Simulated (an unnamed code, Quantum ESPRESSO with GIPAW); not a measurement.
## Li3PO4 (Lithiophosphate): NMR parameters from first principles

The task is to compute NMR shifts of Li3PO4 (Lithiophosphate) site by site and to simulate its spectra.

**The experiment to be reproduced.** 31P isotropic shift 10.8 ppm, in “Formation of Geopolymers Using Sodium Silicate Solution and Aluminum Orthophosphate” (2020; PMC7560488), quoting earlier work. Shifts are on the scales named with the reference lines below.

Program: Quantum ESPRESSO with GIPAW 8.0dev (patched build). Level of theory: DFT, PBEsol, plane-wave PAW (pslibrary 1.0.0 recipes), scalar-relativistic, GIPAW; a patched development version of the program. Results are calculated unless marked as measured.

### 1. The starting structure

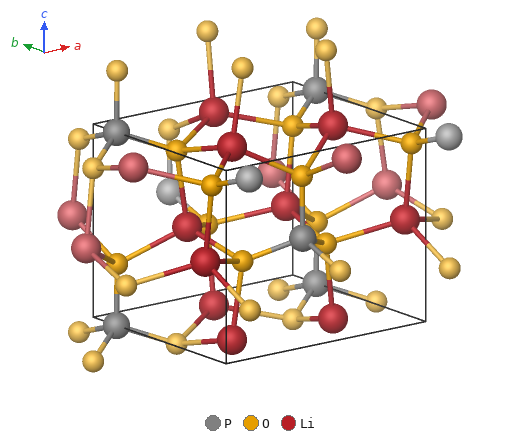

Start, viewed from a free direction; phosphorus grey, oxygen orange, lithium red. Some periodic images of atoms are drawn too.

The cell is an entry of the Crystallography Open Database.

This structure had its atoms relaxed beforehand (DFT, PBEsol, plane-wave PAW (pslibrary 1.0.0 recipes), Quantum ESPRESSO with GIPAW), starting from the database entry, since shieldings follow bond lengths closely.

### 2. Self-consistent run

GIPAW is a response on top of the ground state, so the wavefunctions come first. Their errors pass straight into the induced current, hence the tight threshold. No empty states are asked for: the response is solved without them. The mesh has a spacing of 0.44 Å⁻¹ at most. The PAW files were made with ld1.x from the pslibrary 1.0.0 recipes, with GIPAW reconstruction switched on.

scf.in

```
&control
  calculation = 'scf'
  prefix = 'x'
  outdir = './tmp/'
  pseudo_dir = './'
/
&system
  ibrav = 0
  nat = 16
  ntyp = 3
  ecutwfc = 55
  ecutrho = 330
  nbnd = 38
/
&electrons
  conv_thr = 1.0d-10
  mixing_beta = 0.7
  electron_maxstep = 100
/
ATOMIC_SPECIES
  P 30.974 P.pbesol-n-kjpaw_psl.1.0.0-gipaw.UPF
  O 15.999 O.pbesol-n-kjpaw_psl.1.0.0-gipaw.UPF
  Li 6.940 Li.pbesol-sl-kjpaw_psl.1.0.0-gipaw.UPF
CELL_PARAMETERS angstrom
  6.11500000 0.00000000 0.00000000
  0.00000000 5.23940000 0.00000000
  0.00000000 0.00000000 4.85540000
ATOMIC_POSITIONS crystal
  P 0.50000000 0.17460478 0.49875051
  P 0.00000000 0.82539522 -0.00124949
  O 0.00000000 0.81975894 0.31918065
  O 0.50000000 0.18024106 0.81918065
  O 0.50000000 0.89268420 0.39685928
  O 0.00000000 0.10731580 0.89685928
  O 0.70891283 0.31383847 0.39223458
  O 0.79108717 0.68616153 0.89223458
  O 0.29108717 0.31383847 0.39223458
  O 0.20891283 0.68616153 0.89223458
  Li 0.00000000 0.15678356 0.49015051
  Li 0.50000000 0.84321644 0.99015051
  Li 0.74704066 0.67300209 0.49084495
  Li 0.75295934 0.32699791 0.99084495
  Li 0.25295934 0.67300209 0.49084495
  Li 0.24704066 0.32699791 0.99084495
K_POINTS automatic
  3 3 3 0 0 0
```

The run is started by

```sh
mpirun -np 4 pw.x -nk 4 -in scf.in > scf.out
```

Log:

```text
using ibrav=0 with symmetry is DISCOURAGED, use correct ibrav instead

     bravais-lattice index     =            0
     lattice parameter (alat)  =      11.5557  a.u.
     unit-cell volume          =    1049.7832 (a.u.)^3
     number of atoms/cell      =           16
     number of atomic types    =            3
     number of electrons       =        76.00
     number of Kohn-Sham states=           38
     kinetic-energy cutoff     =      55.0000  Ry
     charge density cutoff     =     330.0000  Ry
     scf convergence threshold =      1.0E-10
     mixing beta               =       0.7000
     number of iterations used =            8  plain     mixing
     Exchange-correlation= SLA-PW-PSX-PSC
                           (   1   4  10   8   0   0   0)
[...]
P                 5.00    30.97400     P ( 1.00)
     O                 6.00    15.99900     O ( 1.00)
     Li                3.00     6.94000     Li( 1.00)

      4 Sym. Ops. (no inversion) found ( 2 have fractional translation)
[...]
number of k points=     8
[...]
Dense  grid:   106271 G-vectors     FFT dimensions: (  72,  60,  54)

     Smooth grid:    57803 G-vectors     FFT dimensions: (  60,  48,  48)

     Check: negative core charge=   -0.000004

     Initial potential from superposition of free atoms

     starting charge      75.9709, renormalised to      76.0000
     Starting wfcs are   70 randomized atomic wfcs

     Self-consistent Calculation

     iteration #  1     ecut=    55.00 Ry     beta= 0.70
     Davidson diagonalization with overlap
     ethr =  1.00E-02,  avg # of iterations =  2.0

     total energy              =    -526.63794766 Ry
     estimated scf accuracy    <       3.84797915 Ry

     iteration #  2     ecut=    55.00 Ry     beta= 0.70
     Davidson diagonalization with overlap
     ethr =  5.06E-03,  avg # of iterations =  6.1

     total energy              =    -528.81069653 Ry
     estimated scf accuracy    <       2.39293581 Ry

     iteration #  3     ecut=    55.00 Ry     beta= 0.70
     Davidson diagonalization with overlap
     ethr =  3.15E-03,  avg # of iterations =  2.0

     total energy              =    -528.75556250 Ry
     estimated scf accuracy    <       0.56976119 Ry

[...]
total energy              =    -529.22332092 Ry
[...]
iteration # 19     ecut=    55.00 Ry     beta= 0.70
     Davidson diagonalization with overlap
     ethr =  3.08E-11,  avg # of iterations =  5.9

     total energy              =    -529.22332093 Ry
     estimated scf accuracy    <          4.9E-09 Ry

     iteration # 20     ecut=    55.00 Ry     beta= 0.70
     Davidson diagonalization with overlap
     ethr =  6.43E-12,  avg # of iterations =  6.6

     End of self-consistent calculation
     [one-electron energies left out]

!    total energy              =    -529.22332093 Ry
     total all-electron energy =     -2657.523104 Ry
     estimated scf accuracy    <          5.0E-11 Ry

     The total energy is the sum of the following terms:
     one-electron contribution =    -154.54073284 Ry
     hartree contribution      =     109.24516026 Ry
     xc contribution           =     -90.29352189 Ry
     ewald contribution        =    -239.21375365 Ry
     one-center paw contrib.   =    -154.42047281 Ry

     convergence has been achieved in  20 iterations
[...]
JOB DONE.
```

Run time: 92 s. Hardware: 4 MPI ranks of Arm Neoverse N1, shared host; peak memory 0.89 GiB.

It converged in 20 cycles to an estimated accuracy of 5e-11 Ry, on 8 irreducible k-points.

### 3. GIPAW: job nmr

The job finds the current that a weak uniform field induces (applied as a long wave, q_gipaw) and the field that this current makes at each nucleus. On atoms with p or d valence electrons much of the paramagnetic part arises close to the nucleus, where the PAW partial waves rebuild the true states. pawproj makes the reconstruction use the PAW data sets' own projectors.

nmr.in

```
&inputgipaw
  job = 'nmr'
  prefix = 'x'
  tmp_dir = './tmp/'
  restart_mode = 'from_scratch'
  verbosity = 'low'
  q_gipaw = 0.01
  spline_ps = .true.
  conv_threshold = 1.0d-11
  use_nmr_macroscopic_shape = .false.
  pawproj(1) = .true.
  pawproj(2) = .true.
  pawproj(3) = .true.
/
```

The run is started by

```sh
mpirun -np 4 gipaw.x -in nmr.in > nmr.out
```

Log:

```text
[banner, memory and clock lines left out]
[a note of our patched build left out]

     Parallelizing q-star over 1 images

     IMPORTANT: XC functional enforced from input :
     Exchange-correlation= PBESOL
                           (   1   4  10   8   0   0   0)
     Any further DFT definition will be discarded
     Please, verify this is what you really want

     Check: negative core charge=   -0.000004
[...]
alpha_pv=     83.2256 eV

     spline_ps is .false., expect some extrapolation errors

     q-space interpolation up to    66.00 Rydberg

     GIPAW job: nmr
     NMR macroscopic correction: no
[...]
Computing the magnetic susceptibility     isolve=0    ethr=  0.1000E-10
     Starting from scratch
     k-point #    1 of     8      pool #  1    cpu time:       2.0
[...]
End of magnetic susceptibility calculation

     f-sum rule (1st term):
           -65.9457          0.0000          0.0000
             0.0000        -65.9497          0.0000
             0.0000          0.0000        -65.9384

     f-sum rule (2nd term):
            -1.2782          0.0000          0.0000
             0.0000         -1.2749          0.0000
             0.0000          0.0000         -1.2879

     f-sum rule (should be   -67.2200):
           -67.2239          0.0000          0.0000
             0.0000        -67.2246          0.0000
             0.0000          0.0000        -67.2263

[... susceptibilities left out ...]
     Contributions to the NMR chemical shifts: -------------------------------

     Macroscopic shape contribution in ppm:                    0.00
             0.0000          0.0000          0.0000
             0.0000          0.0000          0.0000
             0.0000          0.0000          0.0000

     Core contribution in ppm:

     Atom  1  P   pos: (  0.500000  0.149603  0.396015)  core sigma:         907.87
     Atom  2  P   pos: (  0.000000  0.707208 -0.000992)  core sigma:         907.87
     Atom  3  O   pos: (  0.000000  0.702379  0.253434)  core sigma:         270.50
     Atom  4  O   pos: (  0.500000  0.154433  0.650441)  core sigma:         270.50
     Atom  5  O   pos: (  0.500000  0.764862  0.315112)  core sigma:         270.50
     Atom  6  O   pos: (  0.000000  0.091949  0.712119)  core sigma:         270.50
     Atom  7  O   pos: (  0.708913  0.268900  0.311440)  core sigma:         270.50
     Atom  8  O   pos: (  0.791087  0.587911  0.708447)  core sigma:         270.50
     Atom  9  O   pos: (  0.291087  0.268900  0.311440)  core sigma:         270.50
     Atom 10  O   pos: (  0.208913  0.587911  0.708447)  core sigma:         270.50
     Atom 11  Li  pos: (  0.000000  0.134334  0.389187)  core sigma:           0.00
     Atom 12  Li  pos: (  0.500000  0.722477  0.786194)  core sigma:           0.00
     Atom 13  Li  pos: (  0.747041  0.576636  0.389738)  core sigma:           0.00
     Atom 14  Li  pos: (  0.752959  0.280175  0.786745)  core sigma:           0.00
     Atom 15  Li  pos: (  0.252959  0.576636  0.389738)  core sigma:           0.00
     Atom 16  Li  pos: (  0.247041  0.280175  0.786745)  core sigma:           0.00

     Bare contribution in ppm:

     Atom  1  P   pos: (  0.500000  0.149603  0.396015)  bare sigma:         -42.42
[...]
Atom  2  P   pos: (  0.000000  0.707208 -0.000992)  bare sigma:         -42.42
[...]
Atom  3  O   pos: (  0.000000  0.702379  0.253434)  bare sigma:          43.97
[...]
Atom  4  O   pos: (  0.500000  0.154433  0.650441)  bare sigma:          43.97
[...]
Atom  5  O   pos: (  0.500000  0.764862  0.315112)  bare sigma:          43.64
[...]
Atom  6  O   pos: (  0.000000  0.091949  0.712119)  bare sigma:          43.64
[...]
Atom  7  O   pos: (  0.708913  0.268900  0.311440)  bare sigma:          42.93
[...]
Atom  8  O   pos: (  0.791087  0.587911  0.708447)  bare sigma:          42.93
[...]
Atom  9  O   pos: (  0.291087  0.268900  0.311440)  bare sigma:          42.93
[...]
Atom 10  O   pos: (  0.208913  0.587911  0.708447)  bare sigma:          42.93
[...]
Atom 11  Li  pos: (  0.000000  0.134334  0.389187)  bare sigma:          12.76
[...]
Atom 12  Li  pos: (  0.500000  0.722477  0.786194)  bare sigma:          12.76
[...]
Atom 13  Li  pos: (  0.747041  0.576636  0.389738)  bare sigma:          12.92
[...]
Atom 14  Li  pos: (  0.752959  0.280175  0.786745)  bare sigma:          12.92
[...]
Atom 15  Li  pos: (  0.252959  0.576636  0.389738)  bare sigma:          12.92
[...]
Atom 16  Li  pos: (  0.247041  0.280175  0.786745)  bare sigma:          12.92
[...]
Diamagnetic contribution in ppm:

     Atom  1  P   pos: (  0.500000  0.149603  0.396015)  dia sigma:          -2.05
[...]
Atom  2  P   pos: (  0.000000  0.707208 -0.000992)  dia sigma:          -2.05
[...]
Atom  3  O   pos: (  0.000000  0.702379  0.253434)  dia sigma:          17.94
[...]
Atom  5  O   pos: (  0.500000  0.764862  0.315112)  para_oo sigma:          -3.16
[...]
Atom  6  O   pos: (  0.000000  0.091949  0.712119)  para_oo sigma:          -3.16
[...]
Atom  7  O   pos: (  0.708913  0.268900  0.311440)  para_oo sigma:          -3.15
[...]
Atom  8  O   pos: (  0.791087  0.587911  0.708447)  para_oo sigma:          -3.15
[...]
Atom  9  O   pos: (  0.291087  0.268900  0.311440)  para_oo sigma:          -3.15
[...]
Atom 10  O   pos: (  0.208913  0.587911  0.708447)  para_oo sigma:          -3.15
[...]
Atom 11  Li  pos: (  0.000000  0.134334  0.389187)  para_oo sigma:          -0.01
[...]
Atom 12  Li  pos: (  0.500000  0.722477  0.786194)  para_oo sigma:          -0.01
[...]
Atom 13  Li  pos: (  0.747041  0.576636  0.389738)  para_oo sigma:          -0.01
[...]
Atom 14  Li  pos: (  0.752959  0.280175  0.786745)  para_oo sigma:          -0.01
[...]
Atom 15  Li  pos: (  0.252959  0.576636  0.389738)  para_oo sigma:          -0.01
[...]
Atom 16  Li  pos: (  0.247041  0.280175  0.786745)  para_oo sigma:          -0.01
[...]
Paramagnetic US L_R Q_R contribution in ppm:

     Atom  1  P   pos: (  0.500000  0.149603  0.396015)  para_lq sigma:          22.97
[...]
Atom  2  P   pos: (  0.000000  0.707208 -0.000992)  para_lq sigma:          22.97
[...]
Atom  3  O   pos: (  0.000000  0.702379  0.253434)  para_lq sigma:        -206.18
[...]
Atom  4  O   pos: (  0.500000  0.154433  0.650441)  para_lq sigma:        -206.18
[...]
Atom  5  O   pos: (  0.500000  0.764862  0.315112)  para_lq sigma:        -206.68
[...]
Atom  6  O   pos: (  0.000000  0.091949  0.712119)  para_lq sigma:        -206.68
[...]
Atom  7  O   pos: (  0.708913  0.268900  0.311440)  para_lq sigma:        -206.93
[...]
Atom  8  O   pos: (  0.791087  0.587911  0.708447)  para_lq sigma:        -206.93
[...]
Atom  9  O   pos: (  0.291087  0.268900  0.311440)  para_lq sigma:        -206.93
[...]
Atom 10  O   pos: (  0.208913  0.587911  0.708447)  para_lq sigma:        -206.93
[...]
Atom 11  Li  pos: (  0.000000  0.134334  0.389187)  para_lq sigma:          -0.19
[...]
Atom 12  Li  pos: (  0.500000  0.722477  0.786194)  para_lq sigma:          -0.19
[...]
Atom 13  Li  pos: (  0.747041  0.576636  0.389738)  para_lq sigma:          -0.21
[...]
Atom 14  Li  pos: (  0.752959  0.280175  0.786745)  para_lq sigma:          -0.21
[...]
Atom 15  Li  pos: (  0.252959  0.576636  0.389738)  para_lq sigma:          -0.21
[...]
Atom 16  Li  pos: (  0.247041  0.280175  0.786745)  para_lq sigma:          -0.21
[...]
Total NMR chemical shifts in ppm: ---------------------------------------
     (adopting the Simpson convention for anisotropy and asymmetry)-----------

     Atom  1  P   pos: (  0.500000  0.149603  0.396015)  Total sigma:         257.07
           257.3753         -0.0000          0.0000
            -0.0000        257.8437         -1.3906
             0.0000         -0.7268        256.0017

     P       1    anisotropy:     -2.33    eta:    0.6117
[...]
Atom  2  P   pos: (  0.000000  0.707208 -0.000992)  Total sigma:         257.07
[... its tensor is left out ...]
     Atom  3  O   pos: (  0.000000  0.702379  0.253434)  Total sigma:         156.85
           131.0291         -0.0000         -0.0000
             0.0000        130.5939         -0.1060
             0.0000         -0.9223        208.9335

     O       3    anisotropy:     78.13    eta:    0.0084
[...]
Atom  4  O   pos: (  0.500000  0.154433  0.650441)  Total sigma:         156.85
[... its tensor is left out ...]
     Atom  5  O   pos: (  0.500000  0.764862  0.315112)  Total sigma:         155.68
           130.6270          0.0000          0.0000
             0.0000        193.4613         21.0714
             0.0000         21.5654        142.9613

     O       5    anisotropy:     68.36    eta:    0.0996
[...]
Atom  6  O   pos: (  0.000000  0.091949  0.712119)  Total sigma:         155.68
[... its tensor is left out ...]
     Atom  7  O   pos: (  0.708913  0.268900  0.311440)  Total sigma:         153.14
           178.4340         29.2468        -21.7294
            30.2442        145.2069        -12.9269
           -21.7688        -13.3918        135.7707

     O       7    anisotropy:     78.09    eta:    0.0276
[...]
Atom  8  O   pos: (  0.791087  0.587911  0.708447)  Total sigma:         153.14
[... its tensor is left out ...]
     Atom  9  O   pos: (  0.291087  0.268900  0.311440)  Total sigma:         153.14
[... its tensor is left out ...]
     Atom 10  O   pos: (  0.208913  0.587911  0.708447)  Total sigma:         153.14
[... its tensor is left out ...]
     Atom 11  Li  pos: (  0.000000  0.134334  0.389187)  Total sigma:          80.16
            82.3886         -0.0000          0.0000
             0.0000         78.0672          0.6735
             0.0000          1.1291         80.0168

     Li     11    anisotropy:     -3.66    eta:    0.8264
[...]
Atom 12  Li  pos: (  0.500000  0.722477  0.786194)  Total sigma:          80.16
[... its tensor is left out ...]
     Atom 13  Li  pos: (  0.747041  0.576636  0.389738)  Total sigma:          79.72
            78.8574          0.5353         -0.0671
             0.0033         81.2679         -0.3049
            -0.6494         -0.5948         79.0340

     Li     13    anisotropy:      2.52    eta:    0.3634
[...]
Atom 14  Li  pos: (  0.752959  0.280175  0.786745)  Total sigma:          79.72
[... its tensor is left out ...]
     Atom 15  Li  pos: (  0.252959  0.576636  0.389738)  Total sigma:          79.72
[... its tensor is left out ...]
     Atom 16  Li  pos: (  0.247041  0.280175  0.786745)  Total sigma:          79.72
[... its tensor is left out ...]
```

Wall time 16 min (4 MPI ranks); peak memory 0.55 GiB.

The f-sum rule is met to 0.0063 of 67.2 (0.009 %). Converged shieldings require that this miss be small, but a small miss does not prove them.

From the symmetric part of each tensor, with principal values σ11 ≤ σ22 ≤ σ33: σ_iso is their mean, the span is σ33 − σ11 and the skew 3(σ_iso − σ22)/span. (gipaw.x prints an anisotropy in another convention.)

```csv
site,atom no.,atoms in cell,σ_iso (ppm),span (ppm),skew
P,1,2,257.1,2.8,-0.32
O(1),3,2,156.9,78.3,0.99
O(2),5,2,155.7,70.6,0.87
O(3),7,4,153.1,78.8,0.96
Li(1),11,2,80.16,4.67,-0.14
Li(2),13,4,79.72,2.82,0.57
```

The macroscopic shape term is switched off. For a spherical sample the valence susceptibility of this run would add about 8 ppm to every site, a rough estimate, since the susceptibility converges slowly and lacks part of the PAW terms. Differences within the crystal don't depend on it, but shieldings of different compounds can't be compared to better than a few ppm without it.

In this run the largest span is that of O(3) (site symmetry 1), with principal values 126.4, 127.8 and 205.2 ppm. On O(2) the most shielded direction lies along its short bond to P: a field along the bond can't mix the bonding orbital with those across it, so the paramagnetic term is smallest there. On O(3) the most shielded direction lies along its short bond to P: a field along the bond can't mix the bonding orbital with those across it, so the paramagnetic term is smallest there.

(Part 1 of 2 ends here.)

[Banner, clock, file and message-heading lines were taken out of the pw.x and gipaw.x logs.]

[Logs are printed without paths, hosts, clocks, repeated set-up lines and the standing remarks that a program may print on its own settings, such as how far it seeks lower states.]

[Hosts, paths, dates, database ids (printed as entryN), source tags and the programs' standing remarks are cut or masked in the printed files.]

[Where no reference line passes its bar on scatter, no shift is given, so a measured shift of this compound may stand uncompared.]
